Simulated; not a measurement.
# Structure of Nb

Nb in the cubic space group Im3̄m; a = 3.272 Å. Cell and atoms were relaxed with PBEsol.

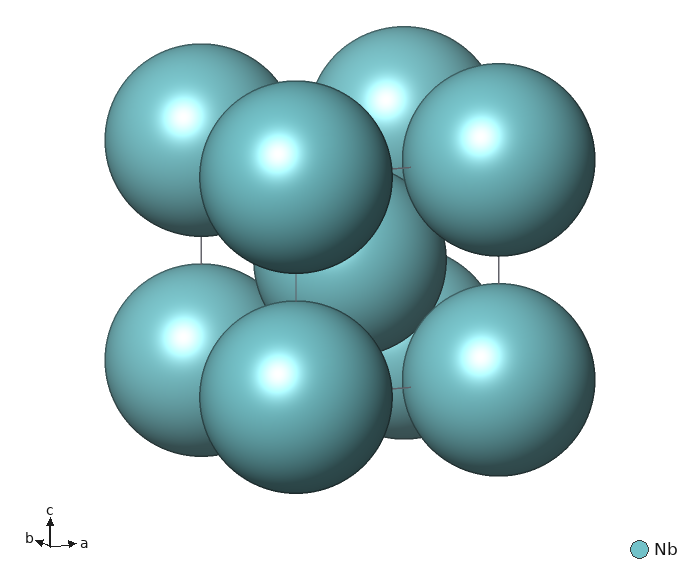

Balls are drawn so that nearest neighbours touch.

Each Nb has eight Nb neighbours, 2.83 Å away, at the corners of a regular cube. Six more follow at 3.27 Å.

With 2 formula units in a cell of 35.0 Å³ the density is 8.81 g/cm³.

Measured cost: 25 s on 4 threads of Arm Neoverse V2, shared host (cell relaxation, PBEsol, Nb, 1 atom, k-mesh 42×42×42, cutoff 420 eV).
